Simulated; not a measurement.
# Atoms in Cr₂O₃

Eskolaite (Cr₂O₃), trigonal, space group R3̄c (No. 167), with a = 4.842 Å and c = 13.732 Å. Cell and atoms were relaxed with PBEsol.

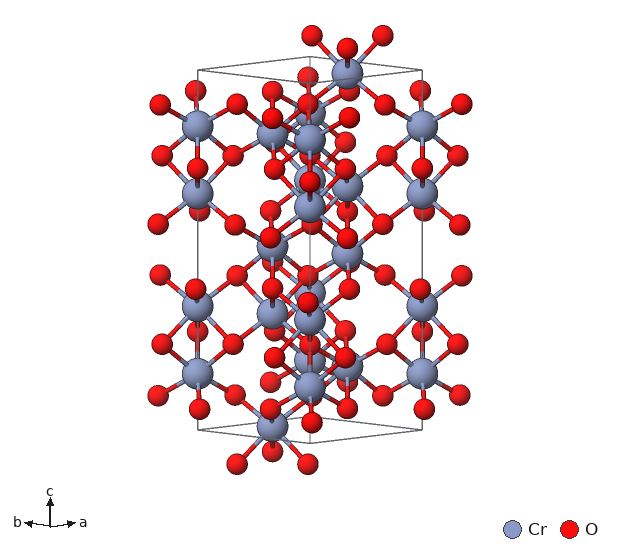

Thin lines mark the conventional cell. Atoms beyond the cell are drawn where they complete the neighbours of those inside.

Each Cr has six O neighbours, 1.94–2.00 Å away, at the corners of a distorted octahedron. The CrO₆ octahedra share faces, edges and corners with one another. Each O is bound to four Cr. The bonds link all atoms into one three-dimensional net.

With 6 formula units in a cell of 278.8 Å³ the density is 5.43 g/cm³.

Cost of the run (cell relaxation, PBEsol, spin-polarised, Cr2O3, 10 atoms, k-mesh 6×6×6, cutoff 420 eV): 9.9 s of wall time on 1 × NVIDIA GB200 (shared by up to 2 runs) with 16 threads of Arm Neoverse V2, shared host.
